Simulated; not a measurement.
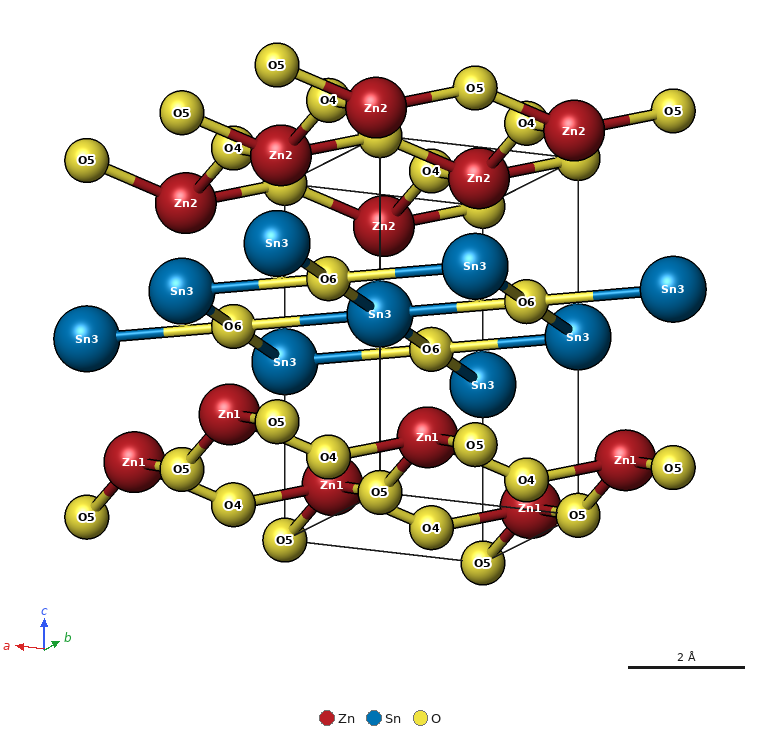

Fig. 1: The structure (ball-and-stick view of the cell of the calculation, repeated 2 × 2 × 1, seen at an oblique angle; atoms are numbered from 1 in the order of the input). An atom can appear more than once, as a periodic image.

**Single-point calculation of Zn2SnO3**

- system: Zn2SnO3 (P-4m2, 6 atoms in the cell)
- method: DFT, PBE, plane waves, PAW, no spin polarisation

The structure was made by a generator, so it may or may not be a known phase. Figures and captions count atoms from 1; the log counts them from 0 in places.

### Log
```
scf.n_extra_bands = 2 over 28 filled bands (N_el = 56.0): the run solves 30 bands
Engine: dft, aarch64-unknown-linux-gnu
Pseudopotentials: kind: paw
Pseudopotential: Zn, paw, valence charge 12, recommended cutoff 420 eV (normal), Zn.paw
Pseudopotential: Sn, paw, valence charge 14, recommended cutoff 420 eV (normal), Sn.paw
Pseudopotential: O, paw, valence charge 6, recommended cutoff 420 eV (normal), O.paw
Functional definition: PBE
  parameter kappa = 0.804
  parameter beta = 0.06672455060314922
  exchange = pbe_x(kappa = kappa, mu = beta*pi^2/3)
  correlation = pbe_c(beta = beta)
Crystal: 6 atoms, lattice volume = 91.949 Å³
Basis set: ecut = 420 eV, 1813 PW (Γ), exchange–correlation on 54×54×90 points (8 copies of the dense FFT grid, shifted against one another)
Bands: 30, of which v1, the nominal top of the filled ones, is band 28 counted from 1 (27 counted from 0)
Symmetry: 8 space group operations
Space group: P-4m2 (ITA 115), of the structure as read, at distance tolerance 4.5e-5 Å
k-points: 84 of 600 (time reversal used)
Non-local potential: Zn, projectors of the file, l = 0: 2, l = 1: 2, l = 2: 3, l = 3: 1
Non-local potential: Sn, projectors of the file, l = 0: 2, l = 1: 2, l = 2: 2, l = 3: 2
Non-local potential: O, projectors of the file, l = 0: 2, l = 1: 2, l = 2: 1
PAW form: soft (Blöchl's): semilocal exchange-correlation on the pseudo side does not see the compensation charge
PAW one-centre angular grid: Zn, 590 points (default); XC on 64 Gauss nodes
PAW one-centre angular grid: Sn, 590 points (default); XC on 64 Gauss nodes
PAW one-centre angular grid: O, 110 points (default); XC on 64 Gauss nodes
Initial density: superposition of atomic densities (neutral atoms: chi_scale 0, normalization atom), corrected by the library's trained network
Initial wavefunctions: pseudopotential atomic-orbital guess
Functional: x = pbe(κ = 0.804, μ = 0.2195149727645171), c = pbe(β = 0.06672455060314922)
SCF iter   1: F=—  HF=-14361.586306 eV  |F-HF|=—  |Δ(HF+E_count)|=         —  Δρ=1.08e-2  dr2=1.33e-1  ethr=1.77e-3  ⟨swp⟩=6.2  Hψ=11170  notcnv=0
preconditioner: auto → Resta (q_TF=auto, 2.512 Å⁻¹)  ε∞=8.4  [insulator: Δε(μ)=0.340 eV  Ē_g=10.675 eV  σ=0.010 eV  W_gap=1.00  n_scr=20 (ndim 8)  ℏωp=29.0 eV  f_vac=0.044  D(μ)=0.00/eV (n_scr^D=0)  ε∞_Penn≈8.4]
SCF iter   2: F=—  HF=-14361.558921 eV  |F-HF|=—  |Δ(HF+E_count)|=   2.74e-2  Δρ=5.03e-3  dr2=3.08e-2  ethr=2.38e-4  ⟨swp⟩=2.5  Hψ=4453  notcnv=0
SCF iter   3: F=—  HF=-14361.550773 eV  |F-HF|=—  |Δ(HF+E_count)|=   8.15e-3  Δρ=2.29e-3  dr2=1.54e-2  ethr=5.50e-5  ⟨swp⟩=3.0  Hψ=4572  notcnv=0
SCF iter   4: F=—  HF=-14361.547104 eV  |F-HF|=—  |Δ(HF+E_count)|=   3.67e-3  Δρ=2.18e-3  dr2=4.01e-3  ethr=2.75e-5  ⟨swp⟩=2.7  Hψ=4150  notcnv=0
SCF iter   5: F=—  HF=-14361.546535 eV  |F-HF|=—  |Δ(HF+E_count)|=   5.69e-4  Δρ=9.79e-4  dr2=8.95e-4  ethr=7.17e-6  ⟨swp⟩=2.0  Hψ=5054  notcnv=0
SCF iter   6: F=—  HF=-14361.546508 eV  |F-HF|=—  |Δ(HF+E_count)|=   2.63e-5  Δρ=5.60e-4  dr2=2.65e-4  ethr=1.60e-6  ⟨swp⟩=2.2  Hψ=4394  notcnv=0
SCF iter   7: F=—  HF=-14361.546445 eV  |F-HF|=—  |Δ(HF+E_count)|=   6.31e-5  Δρ=1.11e-4  dr2=1.56e-5  ethr=4.72e-7  ⟨swp⟩=2.0  Hψ=4448  notcnv=0
SCF iter   8: F=—  HF=-14361.546467 eV  |F-HF|=—  |Δ(HF+E_count)|=   2.17e-5  Δρ=5.07e-5  dr2=2.83e-6  ethr=2.79e-8  ⟨swp⟩=2.0  Hψ=4207  notcnv=0
SCF iter   9: F=—  HF=-14361.546468 eV  |F-HF|=—  |Δ(HF+E_count)|=   8.94e-7  Δρ=4.68e-5  dr2=1.65e-6  ethr=5.06e-9  ⟨swp⟩=2.1  Hψ=4520  notcnv=0
SCF iter  10: F=—  HF=-14361.546468 eV  |F-HF|=—  |Δ(HF+E_count)|=   2.19e-7  Δρ=1.29e-5  dr2=1.60e-7  ethr=2.94e-9  ⟨swp⟩=2.0  Hψ=4349  notcnv=0
SCF iter  11: F=-14361.546468 eV  HF=-14361.546468 eV  |F-HF|=8.68e-9  |Δ(HF+E_count)|=   2.45e-8  Δρ=4.53e-6  dr2=1.87e-8  ethr=1.79e-10  ⟨swp⟩=4.7  Hψ=9481  notcnv=0
SCF 1 converged in 11 iterations: F = -14361.546468 eV  dr2 = 1.87e-8
  greatest PAW one-centre occupation: 0.993 electrons in one spin orbital (limit 2), on the Sn atom at site 2 (counted from 0), in its partial waves of l = 2
```

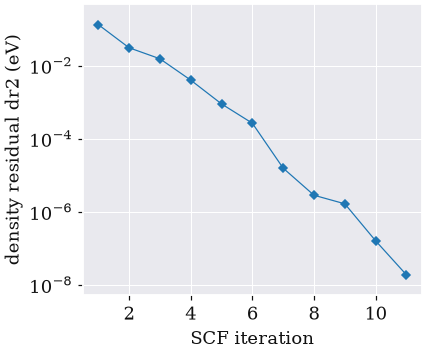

Fig. 2: Convergence of the self-consistent field: density residual dr2 against the SCF iteration. The residual falls at every step.

```
SCF converged after 11 iterations
Free energy (F): -14361.546468 eV
Harris-Foulkes:  -14361.546468 eV  (|F-HF|=8.68e-9)
Internal energy: -14361.546468 eV  (E = F + TS)
E sigma→0 (E₀):  -14361.546468 eV
Fermi energy:    7.500263 eV
--- Per-component energies (eV) ---
  E_band       = -93.164395
  E_kinetic    = 965.049714
  E_local      = -5975.094293  (includes V_loc(G=0)·N_el)
  E_nonlocal   = 1348.864226
  E_hartree    = 2652.589320
  E_xc         = -875.056184
  E_vxc        = -477.730084  (∫ρ·V_xc dr)
  E_paw        = -8267.869045  (= ΣΔE_a)
  E_vpaw       = -1259.442363  (= ΣTr[D̂ρ^β])
  E_aug_tail   = 0.006390  (compensation charges beyond the density's cutoff)
  E_ewald      = -4210.036594
  E_smearing   = -0.000000  (= −TS)
  E_closure    = -0.000000  (closes the sum)
  Σ components = -14361.546468   (vs F -14361.546468, Δ=0.00e0)
--- Forces (eV/Å), atoms counted from 1 ---
  atom   1  Zn    -0.00000000     0.00000000     0.00003504
  atom   2  Zn    -0.00000000     0.00000000    -0.00003504
  atom   3  Sn    -0.00000000     0.00000000     0.00000000
  atom   4  O     -0.00000000     0.00000000     0.00000000
  atom   5  O     -0.00000000     0.00000000     0.00000000
  atom   6  O      0.00000000     0.00000000     0.00000000
  max |Σ_I F_I| component: 9.76e-18 eV/Å
--- Stress (GPa, compression-positive) ---
        0.027522       0.000000      -0.000000
        0.000000       0.027522       0.000000
        0.000000       0.000000       0.002464
  P = ⅓ Tr σ = 0.0192 GPa (0.192 kbar)
--- Band table (eV; the first three rows and the last of 84) ---
  k-point 0: bands = ["-14.5869", "-14.5389", "-14.5389", "-14.4836", "-14.4071", "-11.6089", "-9.9603", "-9.1714", "0.5155", "0.5155", "0.6510", "0.6851", "1.3599", "1.4221", "1.4221", "1.5276", "1.9332", "2.1504", "2.5360", "2.8138", "3.3040", "3.3040", "4.9436", "4.9436", "5.5397", "5.5397", "5.6695", "6.4017", "9.1760", "9.4390"]
  k-point 1: bands = ["-14.5864", "-14.5389", "-14.5389", "-14.4836", "-14.4071", "-11.6083", "-9.9597", "-9.1754", "0.4386", "0.5155", "0.5155", "0.8674", "1.3762", "1.4195", "1.4195", "1.5276", "1.8087", "2.1504", "2.7902", "2.8760", "3.3185", "3.3185", "4.9243", "4.9243", "5.5449", "5.5449", "5.6091", "6.2560", "8.4904", "10.2819"]
  k-point 2: bands = ["-14.5854", "-14.5389", "-14.5389", "-14.4836", "-14.4071", "-11.6070", "-9.9585", "-9.1835", "0.2618", "0.5153", "0.5153", "0.9873", "1.4145", "1.4145", "1.4185", "1.5276", "1.6607", "2.1504", "2.8057", "3.3481", "3.3481", "3.5326", "4.8854", "4.8854", "5.1608", "5.5544", "5.5544", "6.1458", "7.9646", "11.2262"]
  k-point 83: bands = ["-14.5518", "-14.5500", "-14.5500", "-14.4694", "-14.4222", "-10.8029", "-10.1814", "-8.8551", "-0.4027", "-0.4027", "0.7688", "0.8223", "0.8223", "1.4826", "1.5416", "1.5416", "1.6393", "1.7616", "2.2907", "2.7783", "2.7783", "3.4294", "3.4294", "4.6874", "5.1410", "5.8268", "7.4537", "7.4537", "8.6104", "9.8013"]
```

This output came from the following input.

### The input
```yaml
crystal:
  lattice:
    - [3.8023232949, 0.0, 0.0]
    - [0.0, 3.8023232949, 0.0]
    - [0.0, 0.0, 6.3598598261]
  atoms:
    - { symbol: Zn, position: [0.0, 0.5, 0.0873304567] }
    - { symbol: Zn, position: [0.5, 0.0, 0.9126695433] }
    - { symbol: Sn, position: [0.0, 0.0, 0.5] }
    - { symbol: O, position: [0.5, 0.5, 0.0] }
    - { symbol: O, position: [0.0, 0.0, 0.0] }
    - { symbol: O, position: [0.5, 0.5, 0.5] }
basis:
  ecutwfc: 420
kpoints:
  mp_grid: { grid: [10, 10, 6] }
hamiltonian:
  xc: pbe
scf:
  occupations: { method: gaussian, width: 0.01 }
  n_extra_bands: 2
output:
  forces: true
  eigenvalues: true
  stress: true
```

Launched with:
```bash
dft run input.yaml --threads 1 --pin off --max-ram 2560MiB --backend cpu --events-out ev --progress --plain --runs-dir out
```

### Results in brief

| quantity | value |
| --- | --- |
| outcome | converged |
| space group (tolerance 0.01 Å) | P-4m2 (115) |
| electrons treated | 56 |
| free energy | −14361.5465 eV |
| Fermi energy | 7.500 eV |
| gap on the k-point mesh | 0.09 eV |
| pressure | 0.02 GPa |
| largest force (length of the vector) | under 0.001 eV/Å |
| hardware | 1 thread of Arm Neoverse V1, 24 GiB of memory available, shared host |
| wall time | 34 s |
| peak memory | 0.42 GiB |

Settings chosen away from the usual ones: scf.n_extra_bands set to 2.
